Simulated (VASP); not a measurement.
# Gap of InP, level by level, part 2 of 5

How does the gap of InP depend on the functional? LASPH is on for some levels and off for others; the table marks which. The start is a cell from a database of measured crystal structures.

VASP 6.6.1, plane waves and PAW; the level of theory is named at each step.

Still holding for the runs below: Spin-orbit coupling is off here; with elements this heavy it splits and shifts levels by tenths of an eV or more.

So far, least gap on mesh and path (eV): step 2 (bands, level LDA, k 4×4×4) 0.469; step 3 (bands, level PBE, k 4×4×4) 0.676.

## (4) Bands with r2SCAN, k 4×4×4

This step: r2SCAN; plane waves and PAW (In_d, P) (VASP 6.6.1).

r2SCAN adds the kinetic-energy density, costs more than a GGA and is run with LASPH.

INCAR reads:

```
SYSTEM = InP
PREC = Accurate
ENCUT = 400
EDIFF = 1E-06
NELM = 100
ISMEAR = 0
SIGMA = 0.02
LREAL = .FALSE.
ALGO = Normal
METAGGA = R2SCAN
LASPH = .TRUE.
NBANDS = 21
LORBIT = 11
LWAVE = .FALSE.
LCHARG = .FALSE.
KPAR = 4
```

POSCAR reads:

```
InP
1.0
    0.0000000000      2.9343500000      2.9343500000
    2.9343500000      0.0000000000      2.9343500000
    2.9343500000      2.9343500000      0.0000000000
In P
1 1
Direct
    0.0000000000      0.0000000000      0.0000000000
    0.2500000000      0.2500000000      0.2500000000
```

KPOINTS reads:

```
Automatic mesh
0
Gamma
4 4 4
0 0 0
```

KPOINTS_OPT reads:

```
Line mode
16
Line-mode
Reciprocal
  0.00000000   0.00000000   0.00000000 GAMMA
  0.50000000   0.00000000   0.50000000 X

  0.50000000   0.00000000   0.50000000 X
  0.50000000   0.25000000   0.75000000 W

  0.50000000   0.25000000   0.75000000 W
  0.37500000   0.37500000   0.75000000 K

  0.37500000   0.37500000   0.75000000 K
  0.00000000   0.00000000   0.00000000 GAMMA

  0.00000000   0.00000000   0.00000000 GAMMA
  0.50000000   0.50000000   0.50000000 L

  0.50000000   0.50000000   0.50000000 L
  0.62500000   0.25000000   0.62500000 U

  0.62500000   0.25000000   0.62500000 U
  0.50000000   0.25000000   0.75000000 W

  0.50000000   0.25000000   0.75000000 W
  0.50000000   0.50000000   0.50000000 L

  0.50000000   0.50000000   0.50000000 L
  0.37500000   0.37500000   0.75000000 K

  0.62500000   0.25000000   0.62500000 U
  0.50000000   0.00000000   0.50000000 X
```

Potentials, in the order of the species: In_d and P (PBE family, release 64).

Launch:

```bash
$ mpirun -np 4 vasp_std
```

Numbers of over 12 decimals in the logs are rounded to 6 here.

The log of the run:

```text
[banner, memory and clock lines left out]
running    4 mpi-ranks, on    1 nodes
[...]
[... a notice as in an earlier step ...]

 LDA part: xc-table for (None), standard interpolation
 POSCAR, INCAR and KPOINTS ok, starting setup
[...]
entering main loop
       N       E                     dE             d eps       ncg     rms          rms(c)
DAV:   1     0.943014446124E+02    0.94301E+02   -0.65849E+03   341   0.784E+02
DAV:   2    -0.261795355990E+02   -0.12048E+03   -0.11288E+03   351   0.241E+02
DAV:   3    -0.355544579013E+02   -0.93749E+01   -0.92874E+01   404   0.692E+01
DAV:   4    -0.357980405102E+02   -0.24358E+00   -0.24333E+00   404   0.107E+01
[...]
DAV:  11    -0.321932889327E+02   -0.24059E-04   -0.22080E-05   483   0.279E-02    0.118E-01
DAV:  12    -0.321932980092E+02   -0.90765E-05   -0.39700E-05   371   0.697E-02    0.856E-02
DAV:  13    -0.321932982314E+02   -0.22211E-06   -0.15828E-06   419   0.780E-03
   1 F= -.32193298E+02 E0= -.32193298E+02  d E =-.110786E-22
 Start KPOINTS_OPT (optional k-point list driver)
k-point batch [1-8\160]
       N       E                     dE             ncg
DAV:   1     0.417563489363E+03   -0.13522E+03      349
DAV:   2    -0.590811769427E+03   -0.10084E+04      361
DAV:   3    -0.673546962599E+03   -0.82735E+02      366
DAV:   4    -0.675940312115E+03   -0.23933E+01      435
DAV:   5    -0.676059849254E+03   -0.11954E+00      498
DAV:   6    -0.676061694468E+03   -0.18452E-02      446
DAV:   7    -0.676061746966E+03   -0.52498E-04      509
DAV:   8    -0.676061747279E+03   -0.31287E-06      307
[...]
k-point batch [153-160\160]
       N       E                     dE             ncg
DAV:   1     0.270939441279E+03   -0.41350E+04      341
DAV:   2    -0.690489888833E+03   -0.96143E+03      362
DAV:   3    -0.770752577792E+03   -0.80263E+02      417
DAV:   4    -0.773036267904E+03   -0.22837E+01      399
DAV:   5    -0.773161915681E+03   -0.12565E+00      521
DAV:   6    -0.773163308397E+03   -0.13927E-02      409
DAV:   7    -0.773163371903E+03   -0.63506E-04      540
DAV:   8    -0.773163372421E+03   -0.51870E-06      335
```

Elapsed: 30 s, on 4 MPI ranks of Intel Xeon 6975P-C (Granite Rapids), shared host; peak memory 0.6 GiB.

From OUTCAR (step 4):

```text
  Total        0.4769197      0.4769197      0.4769197     -0.0000000      0.0000000      0.0000000
  in kB       15.1213345     15.1213345     15.1213345     -0.0000000      0.0000000      0.0000000
  external PRESSURE =      15.1213345 kB  Pullay stress =       0.0000000 kB

 POSITION                                       TOTAL-FORCE (eV/Angst)
 -----------------------------------------------------------------------------------
      0.00000      0.00000      0.00000        -0.000000      0.000000     -0.000000
      1.46717      1.46717      1.46717         0.000000     -0.000000      0.000000
 -----------------------------------------------------------------------------------
    total drift:                                0.000002      0.000002      0.000002

  FREE ENERGIE OF THE ION-ELECTRON SYSTEM (eV)
  ---------------------------------------------------
  free  energy   TOTEN  =       -32.1932982314 eV

  energy  without entropy=      -32.1932982314  energy(sigma->0) =      -32.19329823

[... 2 parts as in an earlier step ...]

[... 1 further part left out ...]
[key lines of the parts left out:]
E-fermi :   5.1413
```

The PAW data sets were made with PBE, which is usual practice but a small mismatch for other functionals.

Electronic bands along the path, in eV, zero at the valence-band top; v1 is the highest filled band, c1 the lowest empty one:

```tsv
point	v3	v2	v1	c1	c2	c3	c4
Γ	0.00	0.00	0.00	1.14	4.42	4.42	4.42
X	-5.88	-2.41	-2.41	1.98	2.53	9.86	10.27
W	-5.72	-3.05	-3.00	4.56	4.78	6.01	6.57
K	-5.73	-3.41	-2.01	2.62	4.73	7.99	8.01
Γ	0.00	0.00	0.00	1.14	4.42	4.42	4.42
L	-5.88	-1.01	-1.01	1.84	5.13	5.13	7.52
U	-5.73	-3.41	-2.01	2.62	4.73	7.99	8.01
W	-5.72	-3.05	-3.00	4.56	4.78	6.01	6.57
L	-5.88	-1.01	-1.01	1.84	5.13	5.13	7.52
K	-5.73	-3.41	-2.01	2.62	4.73	7.99	8.01
jump to U	-5.73	-3.41	-2.01	2.62	4.73	7.99	8.01
X	-5.88	-2.41	-2.41	1.98	2.53	9.86	10.27
```

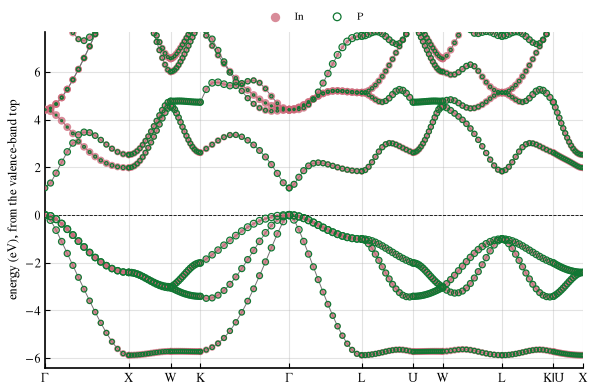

Electronic bands along the path; dots are coloured as in the legend, and their area grows with the weight.

The gap is 1.14 eV, direct at Γ. Against LDA that is +0.67 eV; this run took 3.8 times the core time.

## (5) Bands with TB-mBJ, k 4×4×4

This step: TB-mBJ; plane waves and PAW (In_d, P) (VASP 6.6.1).

TB-mBJ is a local potential fitted to gaps: it costs far less than a hybrid but gives no energy.

INCAR: that of step 4 with these lines changed.

```diff
@@ -4,3 +4,3 @@
 EDIFF = 1E-06
-NELM = 100
+NELM = 150
 ISMEAR = 0
@@ -9,3 +9,3 @@
 ALGO = Normal
-METAGGA = R2SCAN
+METAGGA = MBJ
 LASPH = .TRUE.
```

POSCAR is that of step 4.

KPOINTS is that of step 4.

KPOINTS_OPT is that of step 4.

Launch:

```bash
$ mpirun -np 4 vasp_std
```

The log of the run:

```text
[... set-up lines as in an earlier step ...]
 entering main loop
       N       E                     dE             d eps       ncg     rms          rms(c)
DAV:   1     0.431252944092E+03    0.43125E+03   -0.63125E+03   341   0.755E+02
DAV:   2     0.315420319045E+03   -0.11583E+03   -0.10870E+03   367   0.231E+02
DAV:   3     0.306972676592E+03   -0.84476E+01   -0.83744E+01   394   0.645E+01
DAV:   4     0.306753778383E+03   -0.21890E+00   -0.21863E+00   430   0.996E+00
[...]
DAV:  63     0.308696756552E+03   -0.10852E-04   -0.37992E-11   193   0.468E-05    0.168E-05
DAV:  64     0.308696749250E+03   -0.73019E-05   -0.58848E-11   183   0.437E-05    0.362E-05
DAV:  65     0.308696750022E+03    0.77173E-06   -0.11353E-11   183   0.230E-05
   1 F= 0.30869675E+03 E0= 0.30869675E+03  d E =-.153266E-34
 Start KPOINTS_OPT (optional k-point list driver)
k-point batch [1-8\160]
       N       E                     dE             ncg
DAV:   1     0.441254991150E+03   -0.11153E+03      341
DAV:   2    -0.545015413480E+03   -0.98627E+03      361
DAV:   3    -0.628258804430E+03   -0.83243E+02      376
DAV:   4    -0.630612421596E+03   -0.23536E+01      451
DAV:   5    -0.630689728218E+03   -0.77307E-01      398
DAV:   6    -0.630692675000E+03   -0.29468E-02      449
DAV:   7    -0.630692873550E+03   -0.19855E-03      492
DAV:   8    -0.630692874531E+03   -0.98093E-06      398
[...]
k-point batch [153-160\160]
       N       E                     dE             ncg
DAV:   1     0.296241846726E+03   -0.41097E+04      341
DAV:   2    -0.635962640506E+03   -0.93220E+03      349
DAV:   3    -0.717019598907E+03   -0.81057E+02      423
DAV:   4    -0.719249273682E+03   -0.22297E+01      409
DAV:   5    -0.719348430967E+03   -0.99157E-01      563
DAV:   6    -0.719349613685E+03   -0.11827E-02      417
DAV:   7    -0.719349681188E+03   -0.67503E-04      507
DAV:   8    -0.719349681400E+03   -0.21195E-06      354
```

Elapsed: 26 s, on 4 MPI ranks; peak memory 0.61 GiB; 99 s of CPU time.

OUTCAR, selected parts (step 5):

```text
  Total      -70.9076244    -70.9076244    -70.9076244      0.0000000      0.0000000      0.0000000
  in kB    -2248.2146877  -2248.2146877  -2248.2146877      0.0000000      0.0000000      0.0000000
  external PRESSURE =   -2248.2146877 kB  Pullay stress =       0.0000000 kB

 POSITION                                       TOTAL-FORCE (eV/Angst)
 -----------------------------------------------------------------------------------
      0.00000      0.00000      0.00000         0.000000      0.000000      0.000000
      1.46717      1.46717      1.46717        -0.000000     -0.000000     -0.000000
 -----------------------------------------------------------------------------------
    total drift:                                0.000127      0.000127      0.000126

  FREE ENERGIE OF THE ION-ELECTRON SYSTEM (eV)
  ---------------------------------------------------
  free  energy   TOTEN  =       308.6967500215 eV

  energy  without entropy=      308.6967500215  energy(sigma->0) =      308.69675002

[... 2 parts as in an earlier step ...]

[... 1 further part left out ...]
[key lines of the parts left out:]
E-fermi :   5.2659
```

This functional is a potential without an energy, so its energies, forces and stress mean nothing and are not read.

The electronic bands at the labelled points (eV, zero at the valence-band top; v1 is the highest filled band, c1 the lowest empty one):

```tsv
point	v4	v3	v2	v1	c1	c2	c3	c4
Γ	-11.27	0.00	0.00	0.00	1.68	4.74	4.74	4.74
X	-9.01	-5.35	-2.15	-2.15	2.52	3.00	9.96	10.46
W	-8.95	-5.20	-2.71	-2.63	4.86	5.01	6.28	6.88
K	-9.03	-5.21	-3.01	-1.79	3.10	5.01	8.10	8.19
Γ	-11.27	0.00	0.00	0.00	1.68	4.74	4.74	4.74
L	-9.63	-5.33	-0.90	-0.90	2.33	5.42	5.42	7.96
U	-9.03	-5.21	-3.01	-1.79	3.10	5.01	8.10	8.19
W	-8.95	-5.20	-2.71	-2.63	4.86	5.01	6.28	6.88
L	-9.63	-5.33	-0.90	-0.90	2.33	5.42	5.42	7.96
K	-9.03	-5.21	-3.01	-1.79	3.10	5.01	8.10	8.19
jump to U	-9.03	-5.21	-3.01	-1.79	3.10	5.01	8.10	8.19
X	-9.01	-5.35	-2.15	-2.15	2.52	3.00	9.96	10.46
```

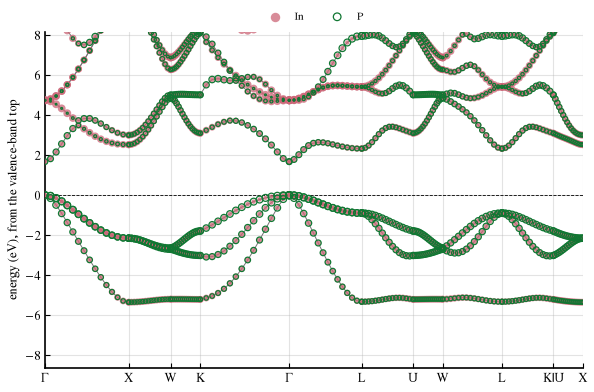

Electronic bands along the path; dots are coloured as in the legend, and their area grows with the weight.

The gap is 1.68 eV, direct at Γ. Against LDA that is +1.21 eV; this run took 3.3 times the core time.

## (6) Bands with BLYP, k 4×4×4

This step: BLYP; plane waves and PAW (In_d, P) (VASP 6.6.1).

BLYP comes from molecular chemistry and underbinds dense solids.

INCAR reads:

```
SYSTEM = InP
PREC = Accurate
ENCUT = 400
EDIFF = 1E-06
NELM = 100
ISMEAR = 0
SIGMA = 0.02
LREAL = .FALSE.
ALGO = Normal
GGA = B5
ALDAX = 1
AGGAX = 1
AGGAC = 1
ALDAC = 0
NBANDS = 21
LORBIT = 11
LWAVE = .FALSE.
LCHARG = .FALSE.
KPAR = 4
```

POSCAR is that of step 5.

KPOINTS is that of step 5.

KPOINTS_OPT is that of step 5.

Launch:

```bash
$ mpirun -np 4 vasp_std
```

The log of the run:

```text
[banner, memory and clock lines left out]
running    4 mpi-ranks, on    1 nodes
[...]
[... a notice as in an earlier step ...]

 LDA part: xc-table for (Slater(with rela. corr.)+VWN5), standard interpolation
 POSCAR, INCAR and KPOINTS ok, starting setup
[...]
entering main loop
       N       E                     dE             d eps       ncg     rms          rms(c)
DAV:   1     0.121191681803E+03    0.12119E+03   -0.64679E+03   341   0.767E+02
DAV:   2     0.214681796235E+01   -0.11904E+03   -0.11189E+03   351   0.237E+02
DAV:   3    -0.728118840964E+01   -0.94280E+01   -0.93378E+01   404   0.684E+01
DAV:   4    -0.752697837805E+01   -0.24579E+00   -0.24554E+00   386   0.108E+01
[...]
DAV:  10    -0.695766318432E+01   -0.82737E-04   -0.15547E-04   442   0.166E-01    0.933E-02
DAV:  11    -0.695768906514E+01   -0.25881E-04   -0.57907E-05   371   0.823E-02    0.307E-02
DAV:  12    -0.695768850510E+01    0.56004E-06   -0.30427E-06   411   0.120E-02
   1 F= -.69576885E+01 E0= -.69576885E+01  d E =-.686427E-33
 Start KPOINTS_OPT (optional k-point list driver)
k-point batch [1-8\160]
       N       E                     dE             ncg
DAV:   1     0.519305777581E+03   -0.33478E+02      349
DAV:   2    -0.465371967860E+03   -0.98468E+03      361
DAV:   3    -0.545733486631E+03   -0.80362E+02      376
DAV:   4    -0.548092687610E+03   -0.23592E+01      411
DAV:   5    -0.548210918097E+03   -0.11823E+00      482
DAV:   6    -0.548213445945E+03   -0.25278E-02      443
DAV:   7    -0.548213497232E+03   -0.51288E-04      473
DAV:   8    -0.548213498059E+03   -0.82658E-06      379
[...]
k-point batch [153-160\160]
       N       E                     dE             ncg
DAV:   1     0.378981808465E+03   -0.40270E+04      341
DAV:   2    -0.559802939750E+03   -0.93878E+03      362
DAV:   3    -0.639084910178E+03   -0.79282E+02      428
DAV:   4    -0.641282113450E+03   -0.21972E+01      399
DAV:   5    -0.641388985927E+03   -0.10687E+00      497
DAV:   6    -0.641392956093E+03   -0.39702E-02      436
DAV:   7    -0.641393020418E+03   -0.64325E-04      492
DAV:   8    -0.641393021815E+03   -0.13967E-05      374
DAV:   9    -0.641393021854E+03   -0.39807E-07      268
```

The job ended after 11 s (4 MPI ranks; peak memory 0.58 GiB; 40 s of CPU time).

OUTCAR, selected parts (step 6):

```text
  Total        2.0906043      2.0906043      2.0906043      0.0000000      0.0000000      0.0000000
  in kB       66.2852163     66.2852163     66.2852163      0.0000000      0.0000000      0.0000000
  external PRESSURE =      66.2852163 kB  Pullay stress =       0.0000000 kB

 POSITION                                       TOTAL-FORCE (eV/Angst)
 -----------------------------------------------------------------------------------
      0.00000      0.00000      0.00000         0.000000      0.000000     -0.000000
      1.46717      1.46717      1.46717        -0.000000     -0.000000      0.000000
 -----------------------------------------------------------------------------------
    total drift:                                0.000000      0.000000     -0.000000

  FREE ENERGIE OF THE ION-ELECTRON SYSTEM (eV)
  ---------------------------------------------------
  free  energy   TOTEN  =        -6.9576885051 eV

  energy  without entropy=       -6.9576885051  energy(sigma->0) =       -6.95768851

[... 2 parts as in an earlier step ...]

[... 1 further part left out ...]
[key lines of the parts left out:]
E-fermi :   5.7817
```

At this level the cell is under a pressure of 6.6 GPa, so at these settings it is away from equilibrium.

Electronic bands along the path, in eV, zero at the valence-band top; v1 is the highest filled band, c1 the lowest empty one:

```tsv
point	v3	v2	v1	c1	c2	c3	c4
Γ	0.00	0.00	0.00	0.59	4.08	4.08	4.08
X	-5.77	-2.29	-2.29	1.87	2.32	9.20	9.50
W	-5.63	-2.89	-2.86	4.31	4.39	5.55	6.34
K	-5.64	-3.24	-1.92	2.42	4.40	7.50	7.61
Γ	0.00	0.00	0.00	0.59	4.08	4.08	4.08
L	-5.71	-0.97	-0.97	1.46	4.84	4.84	7.21
U	-5.64	-3.24	-1.92	2.42	4.40	7.50	7.61
W	-5.63	-2.89	-2.86	4.31	4.39	5.55	6.34
L	-5.71	-0.97	-0.97	1.46	4.84	4.84	7.21
K	-5.64	-3.24	-1.92	2.42	4.40	7.50	7.61
jump to U	-5.64	-3.24	-1.92	2.42	4.40	7.50	7.61
X	-5.77	-2.29	-2.29	1.87	2.32	9.20	9.50
```

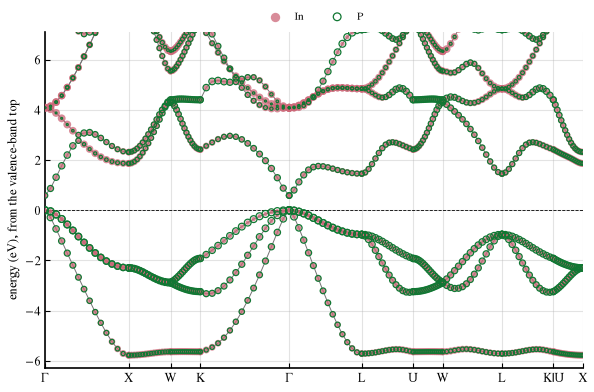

Electronic bands along the path; dots are coloured as in the legend, and their area grows with the weight.

The gap is 0.59 eV, direct at Γ. Against LDA that is +0.12 eV; this run took 1.4 times the core time.

## (7) Bands with TPSS, k 4×4×4

This step: TPSS; plane waves and PAW (In_d, P) (VASP 6.6.1).

TPSS is an older meta-GGA.

INCAR: that of step 6 with these lines changed.

```diff
@@ -9,7 +9,4 @@
 ALGO = Normal
-GGA = B5
-ALDAX = 1
-AGGAX = 1
-AGGAC = 1
-ALDAC = 0
+METAGGA = TPSS
+LASPH = .TRUE.
 NBANDS = 21
```

POSCAR is that of step 6.

KPOINTS is that of step 6.

KPOINTS_OPT is that of step 6.

Launch:

```bash
$ mpirun -np 4 vasp_std
```

The log of the run:

```text
[... set-up lines as in an earlier step ...]
 entering main loop
       N       E                     dE             d eps       ncg     rms          rms(c)
DAV:   1     0.101715260666E+03    0.10172E+03   -0.64939E+03   341   0.770E+02
DAV:   2    -0.150204890306E+02   -0.11674E+03   -0.10921E+03   351   0.235E+02
DAV:   3    -0.237060932765E+02   -0.86856E+01   -0.86076E+01   407   0.670E+01
DAV:   4    -0.239057336944E+02   -0.19964E+00   -0.19947E+00   409   0.964E+00
[...]
DAV:  13    -0.211342637837E+02    0.27275E-05   -0.14220E-05   457   0.243E-02    0.230E-02
DAV:  14    -0.211342668182E+02   -0.30344E-05   -0.94179E-06   366   0.177E-02    0.663E-03
DAV:  15    -0.211342669348E+02   -0.11662E-06   -0.70640E-07   364   0.426E-03
   1 F= -.21134267E+02 E0= -.21134267E+02  d E =-.292417E-28
 Start KPOINTS_OPT (optional k-point list driver)
k-point batch [1-8\160]
       N       E                     dE             ncg
DAV:   1     0.442015033532E+03   -0.11077E+03      352
DAV:   2    -0.538871102799E+03   -0.98089E+03      366
DAV:   3    -0.616520271185E+03   -0.77649E+02      376
DAV:   4    -0.618594844440E+03   -0.20746E+01      406
DAV:   5    -0.618693166650E+03   -0.98322E-01      505
DAV:   6    -0.618694886203E+03   -0.17196E-02      430
DAV:   7    -0.618694918036E+03   -0.31833E-04      500
DAV:   8    -0.618694918404E+03   -0.36802E-06      332
[...]
k-point batch [153-160\160]
       N       E                     dE             ncg
DAV:   1     0.309761843798E+03   -0.40962E+04      341
DAV:   2    -0.633639636601E+03   -0.94340E+03      372
DAV:   3    -0.711160166904E+03   -0.77521E+02      433
DAV:   4    -0.713161772141E+03   -0.20016E+01      394
DAV:   5    -0.713258555768E+03   -0.96784E-01      510
DAV:   6    -0.713260220268E+03   -0.16645E-02      410
DAV:   7    -0.713260258167E+03   -0.37899E-04      505
DAV:   8    -0.713260258720E+03   -0.55267E-06      337
```

Wall time 32 s (4 MPI ranks); peak memory 0.58 GiB.

OUTCAR, selected parts (step 7):

```text
  Total        0.9818174      0.9818174      0.9818174     -0.0000000      0.0000000     -0.0000000
  in kB       31.1297448     31.1297448     31.1297448     -0.0000000      0.0000000     -0.0000000
  external PRESSURE =      31.1297448 kB  Pullay stress =       0.0000000 kB

 POSITION                                       TOTAL-FORCE (eV/Angst)
 -----------------------------------------------------------------------------------
      0.00000      0.00000      0.00000         0.000000      0.000000      0.000000
      1.46717      1.46717      1.46717        -0.000000     -0.000000     -0.000000
 -----------------------------------------------------------------------------------
    total drift:                                0.000002      0.000002      0.000002

  FREE ENERGIE OF THE ION-ELECTRON SYSTEM (eV)
  ---------------------------------------------------
  free  energy   TOTEN  =       -21.1342669348 eV

  energy  without entropy=      -21.1342669348  energy(sigma->0) =      -21.13426693

[... 2 parts as in an earlier step ...]

[... 1 further part left out ...]
[key lines of the parts left out:]
E-fermi :   5.3115
```

At this level the cell is under a pressure of 3.1 GPa, so at these settings it is away from equilibrium.

The electronic bands at the labelled points (eV, zero at the valence-band top; v1 is the highest filled band, c1 the lowest empty one):

```tsv
point	v3	v2	v1	c1	c2	c3	c4
Γ	0.00	0.00	0.00	0.81	4.21	4.21	4.21
X	-5.76	-2.35	-2.35	1.78	2.34	9.37	9.81
W	-5.61	-2.99	-2.95	4.32	4.49	5.71	6.33
K	-5.62	-3.35	-1.96	2.41	4.47	7.66	7.68
Γ	0.00	0.00	0.00	0.81	4.21	4.21	4.21
L	-5.77	-0.98	-0.98	1.59	4.91	4.91	7.15
U	-5.62	-3.35	-1.96	2.41	4.47	7.66	7.68
W	-5.61	-2.99	-2.95	4.32	4.49	5.71	6.33
L	-5.77	-0.98	-0.98	1.59	4.91	4.91	7.15
K	-5.62	-3.35	-1.96	2.41	4.47	7.66	7.68
jump to U	-5.62	-3.35	-1.96	2.41	4.47	7.66	7.68
X	-5.76	-2.35	-2.35	1.78	2.34	9.37	9.81
```

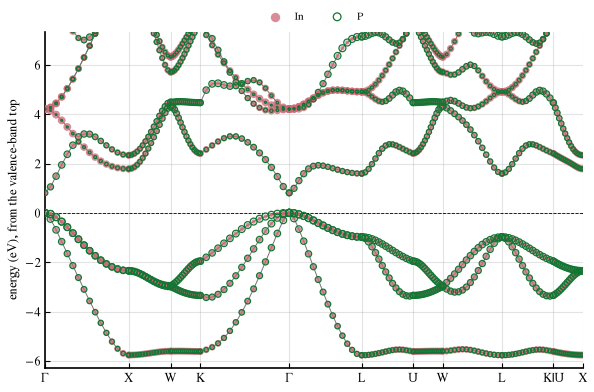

Electronic bands along the path; dots are coloured as in the legend, and their area grows with the weight.

The gap is 0.81 eV, direct at Γ. Against LDA that is +0.34 eV; this run took 4.1 times the core time.

(Continued in part 3 of 5.)

[Lines on the potential files, build, host, timing and source positions are cut from VASP's logs without a mark.]

[Logs are printed without paths, hosts, clocks, repeated set-up lines and the standing remarks that a program may print on its own settings, such as how far it seeks lower states.]

[Hosts, paths, dates, database ids (printed as entryN), source tags and the programs' standing remarks are cut or masked in the printed files.]

[A measured line is paired with the nearest computed mode of its activity, which favours agreement.]

[In band tables of VASP the shares of atoms and orbitals are scaled to a sum of 1 inside the atoms' spheres.]
